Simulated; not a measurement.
**3 structures of LiZn3: ranking of polymorphs by energy, by script**

Aim: a ranking of polymorphs by energy, for 3 structures of LiZn3, run from a script.

All numbers are computed with the Python package of the program. Level of theory: DFT r2SCAN+D4, plane waves, PAW.

### Step 1. The system

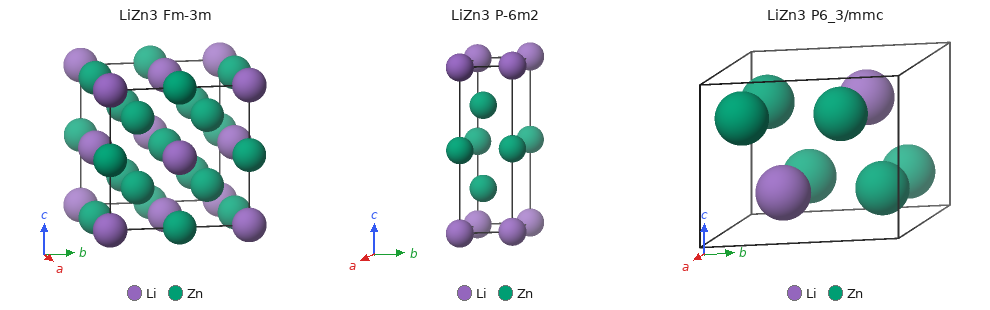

The starting structures, one conventional cell each, each at its own scale.

The script holds or builds the structure itself.

### Step 2. The code

Input file lizn3.py:

```python
import warnings

import dft as az
import numpy as np
import spglib

PHASES = {
    "Fm-3m": (
        [[0.0, 3.01111, 3.01111], [3.01111, 0.0, 3.01111], [3.01111, 3.01111, 0.0]],
        [
            ("Li", [0.0, 0.0, 0.0]),
            ("Zn", [0.25, 0.25, 0.25]),
            ("Zn", [0.75, 0.75, 0.75]),
            ("Zn", [0.5, 0.5, 0.5]),
        ],
    ),
    "P-6m2": (
        [[2.79816, 0.0, 0.0], [-1.39908, 2.42327, 0.0], [0.0, 0.0, 8.82694]],
        [
            ("Li", [0.0, 0.0, 0.0]),
            ("Zn", [0.0, 0.0, 0.5]),
            ("Zn", [2 / 3, 1 / 3, 0.24938]),
            ("Zn", [2 / 3, 1 / 3, 0.75062]),
        ],
    ),
    "P6_3/mmc": (
        [[5.41706, 0.0, 0.0], [-2.70853, 4.69131, 0.0], [0.0, 0.0, 4.33683]],
        [
            ("Li", [2 / 3, 1 / 3, 0.25]),
            ("Li", [1 / 3, 2 / 3, 0.75]),
            ("Zn", [0.66508, 0.83254, 0.25]),
            ("Zn", [0.16746, 0.33492, 0.25]),
            ("Zn", [0.83254, 0.16746, 0.75]),
            ("Zn", [0.33492, 0.16746, 0.75]),
            ("Zn", [0.83254, 0.66508, 0.75]),
            ("Zn", [0.16746, 0.83254, 0.25]),
        ],
    ),
}


def build(vectors, sites):
    crystal = az.Crystal(lattice=az.Lattice.of(vectors))
    for symbol, position in sites:
        crystal = crystal.atom(symbol, position)
    return crystal


def compute(name, crystal):
    calc = crystal.calculation()
    calc = calc.functional("r2scan", dispersion="d4").basis(37 * az.Ry)
    calc = calc.mixing("msr1", ndim=6, beta=0.2).scf(extra_bands=16)
    calc = calc.kpoints(spacing=0.26)
    calc = calc.occupations("fermi_dirac", width=0.05)
    calc = calc.stress()
    calc = calc.band_table()
    calc = calc.relax(force_tolerance=0.02, max_steps=40, fix_cell=["shape"])
    return calc.run(threads=1, backend="cpu")


def volume_per_atom(outcome):
    return abs(np.linalg.det(outcome.lattice.cell_ang)) / len(outcome.lattice.sites)


def space_group(outcome):
    sites = outcome.report["lattice"]["sites"]
    kinds = sorted({site["symbol"] for site in sites})
    cell = (outcome.lattice.cell_ang, [site["position_frac"] for site in sites], [kinds.index(site["symbol"]) for site in sites])
    return spglib.get_spacegroup(cell, symprec=0.01)


def pressure_gpa(outcome):
    return float(np.trace(outcome.report["stress_gpa"]) / 3)

warnings.simplefilter("ignore", az.DeckWarning)

phases = {name: build(*cell) for name, cell in PHASES.items()}

done = {}
for name, crystal in phases.items():
    done[name] = compute(name, crystal)
    print(f"{name}: {done[name].report['energy_sigma0_ev']:.4f} eV, {len(done[name].lattice.sites)} atoms")

energy = {name: o.report["energy_sigma0_ev"] / len(o.lattice.sites) for name, o in done.items()}
lowest = min(energy.values())
rows = [(name, len(o.lattice.sites), 1000 * (energy[name] - lowest), volume_per_atom(o), space_group(o), pressure_gpa(o)) for name, o in done.items()]
rows.sort(key=lambda row: row[2])
print("     phase       atoms  dE (meV/atom)  V (A^3/atom)  space group     P (GPa)")
for row in rows:
    print(f"{str(row[0]):>10}  {row[1]:10d}  {row[2]:13.1f}  {row[3]:12.3f}  {str(row[4]):>11}  {row[5]:10.2f}")
```

### Step 3. The input behind the calls

The engine receives this input (first run):

```yaml
crystal:
  lattice:
    - [0.0, 3.01111, 3.01111]
    - [3.01111, 0.0, 3.01111]
    - [3.01111, 3.01111, 0.0]
  atoms:
    - { symbol: Li, position: [0.0, 0.0, 0.0] }
    - { symbol: Zn, position: [0.25, 0.25, 0.25] }
    - { symbol: Zn, position: [0.75, 0.75, 0.75] }
    - { symbol: Zn, position: [0.5, 0.5, 0.5] }
basis:
  ecutwfc: 503.410645550778
kpoints:
  mp_grid:
    kspacing: 0.26
hamiltonian:
  xc: r2scan
  dispersion: d4
scf:
  n_extra_bands: 16
  mixing:
    algorithm: msr1
    beta: 0.2
    ndim: 6
  occupations:
    method: fermi_dirac
    width: 0.05
relax:
  f_tol: 0.02
  max_steps: 40
  cell:
    fix: [shape]
output:
  stress: true
  eigenvalues: true
```

### Step 4. Running it

Launch:

```sh
$ python lizn3.py
```

The program printed:

```text
Fm-3m: -10183.1401 eV, 4 atoms
P-6m2: -10182.7961 eV, 4 atoms
P6_3/mmc: -20366.2561 eV, 8 atoms
     phase       atoms  dE (meV/atom)  V (A^3/atom)  space group     P (GPa)
     Fm-3m           4            0.0        13.515  Fm-3m (225)        0.00
  P6_3/mmc           8            3.0        13.593  P6_3/mmc (194)        0.00
     P-6m2           4           86.0        13.937  P-6m2 (187)       -0.02
```

It took 92 s on 1 thread of Intel Xeon 6975P-C (Granite Rapids), shared host; peak memory 0.82 GiB.

### Step 5. What changed from run to run

The engine's inputs for the other runs:

Run 2, against run 1:

```diff
@@ -3,3 +3,3 @@
-    - [0.0, 3.01111, 3.01111]
-    - [3.01111, 0.0, 3.01111]
-    - [3.01111, 3.01111, 0.0]
+    - [2.79816, 0.0, 0.0]
+    - [-1.39908, 2.42327, 0.0]
+    - [0.0, 0.0, 8.82694]
@@ -8,3 +8,3 @@
-    - { symbol: Zn, position: [0.25, 0.25, 0.25] }
-    - { symbol: Zn, position: [0.75, 0.75, 0.75] }
-    - { symbol: Zn, position: [0.5, 0.5, 0.5] }
+    - { symbol: Zn, position: [0.0, 0.0, 0.5] }
+    - { symbol: Zn, position: [0.6666666666666666, 0.3333333333333333, 0.24938] }
+    - { symbol: Zn, position: [0.6666666666666666, 0.3333333333333333, 0.75062] }
```

Run 3, against run 1:

```diff
@@ -3,3 +3,3 @@
-    - [0.0, 3.01111, 3.01111]
-    - [3.01111, 0.0, 3.01111]
-    - [3.01111, 3.01111, 0.0]
+    - [5.41706, 0.0, 0.0]
+    - [-2.70853, 4.69131, 0.0]
+    - [0.0, 0.0, 4.33683]
@@ -7,4 +7,8 @@
-    - { symbol: Li, position: [0.0, 0.0, 0.0] }
-    - { symbol: Zn, position: [0.25, 0.25, 0.25] }
-    - { symbol: Zn, position: [0.75, 0.75, 0.75] }
-    - { symbol: Zn, position: [0.5, 0.5, 0.5] }
+    - { symbol: Li, position: [0.6666666666666666, 0.3333333333333333, 0.25] }
+    - { symbol: Li, position: [0.3333333333333333, 0.6666666666666666, 0.75] }
+    - { symbol: Zn, position: [0.66508, 0.83254, 0.25] }
+    - { symbol: Zn, position: [0.16746, 0.33492, 0.25] }
+    - { symbol: Zn, position: [0.83254, 0.16746, 0.75] }
+    - { symbol: Zn, position: [0.33492, 0.16746, 0.75] }
+    - { symbol: Zn, position: [0.83254, 0.66508, 0.75] }
+    - { symbol: Zn, position: [0.16746, 0.83254, 0.25] }
```

### Step 6. What each run gave

The 3 runs, in the order started:

```csv
run,system,space group at the end,energy from run 1 (meV/atom),final volume (Å³/atom),pressure (GPa),SCF cycles in all,CPU time (s)
1,LiZn3 (4 atoms),Fm-3m,0.00,13.52,0.00,28,15
2,LiZn3 (4 atoms),P-6m2,86.01,13.94,-0.02,34,30
3,LiZn3 (8 atoms),P6_3/mmc,3.01,13.59,0.00,28,46
```

Energies are extrapolated to zero smearing width, as in the script. 

### Step 7. Path of the relaxation of run 2

Relaxation path:

```
step  energy from step 1 (eV/cell)  largest force component (eV/Å)  pressure (GPa)  volume (Å³)
   1                        0.0000                          0.0557           -3.94        59.85
   2                       -0.0562                          0.0218           -0.67        56.28
   3                       -0.0575                          0.0056            0.11        55.67
   4                       -0.0575                          0.0003            0.00        55.75
   5                       -0.0569                          0.0006           -0.02        55.75
```

Step 1 is the start.

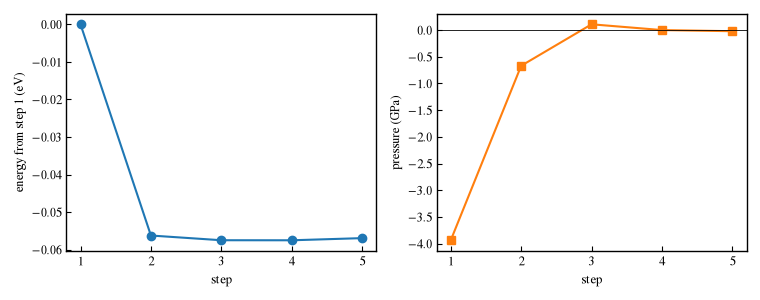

Energy and pressure along the relaxation.

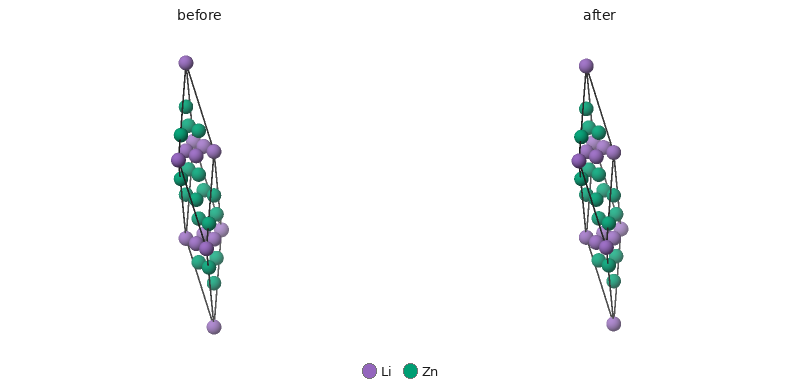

The structure before (left) and after (right) the relaxation, drawn at the same scale.

|  | before | after | change |
| --- | --- | --- | --- |
| a (Å) | 2.798 | 2.733 | -2.3 % |
| b (Å) | 2.798 | 2.733 | -2.3 % |
| c (Å) | 8.827 | 8.620 | -2.3 % |
| volume (Å³/atom) | 14.96 | 13.94 | -6.9 % |
| shortest distance (Å) | 2.730 | 2.635 | -3.5 % |
| space group (0.01 Å) | P-6m2 | P-6m2 | same |

Forces and stress were held to the start's 12 operations: a distortion of lower symmetry was not tested.

### Step 8. How the relaxation of run 3 went

Step by step:

```
step  energy from step 1 (eV/cell)  largest force component (eV/Å)  pressure (GPa)  volume (Å³)
   1                        0.0000                          0.0071           -0.93       110.21
   2                       -0.0041                          0.0029           -0.27       109.16
   3                       -0.0046                          0.0001            0.01       108.75
   4                       -0.0043                          0.0001            0.00       108.75
```

Step 1 is the start.

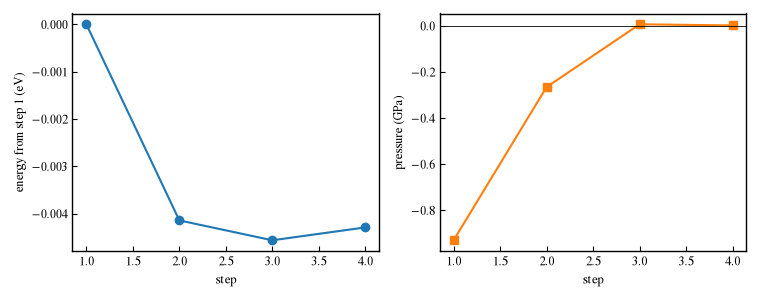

Energy and pressure along the relaxation.

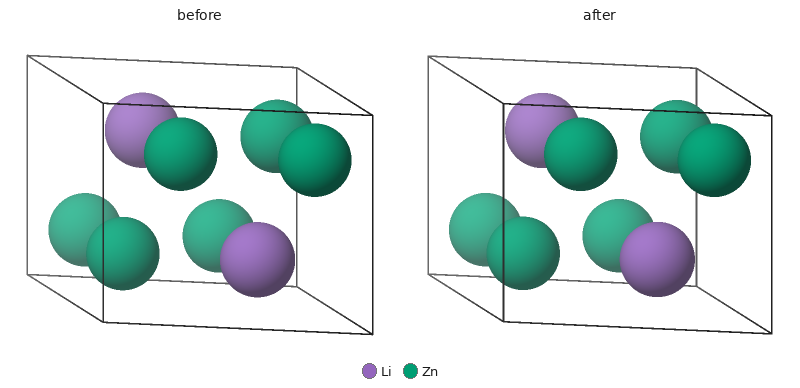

The structure before (left) and after (right) the relaxation, drawn at the same scale. The change is too small to see at this scale.

|  | before | after | change |
| --- | --- | --- | --- |
| a (Å) | 5.417 | 5.393 | -0.4 % |
| b (Å) | 5.417 | 5.393 | -0.4 % |
| c (Å) | 4.337 | 4.318 | -0.4 % |
| volume (Å³/atom) | 13.78 | 13.59 | -1.3 % |
| shortest distance (Å) | 2.669 | 2.657 | -0.5 % |
| space group (0.01 Å) | P6_3/mmc | P6_3/mmc | same |

The run keeps the 24 symmetry operations of the start, so it could not have lowered the symmetry.

### Step 9. What came out

| quantity | value |
| --- | --- |
| runs compared | 3 |
| lowest | run 1 (Fm-3m) |
| next above it by | 3.0 meV/atom |

What this shows: By space group at the end of each run: Fm-3m (+0 meV an atom, 13.5 Å³), P6_3/mmc (+3 meV an atom, 13.6 Å³) and P-6m2 (+86 meV an atom, 13.9 Å³). In run 2, the volume shrank by 6.9 % over 3 moves, and the space group stayed P-6m2. In run 3, the volume shrank by 1.3 % over 2 moves, and the space group stayed P6_3/mmc. Notes:
- These settings explore the input space; cutoff and mesh may be short of convergence.
- Dispersion corrections can be several per cent off in the lattices and pressures of metals.
- For the metals among these phases the mesh is modest: their energies are good to some meV an atom at best.
- Only the volume is relaxed, with the cell's shape held, which can hide stresses and change volumes much.
- The cells come from databases of deposited and of computed structures, and not all need be stable phases.
- The ranking holds among these structures alone, at zero temperature; the ground state may be another structure. Differences under a few tens of meV an atom lie within the error of mesh and functional.
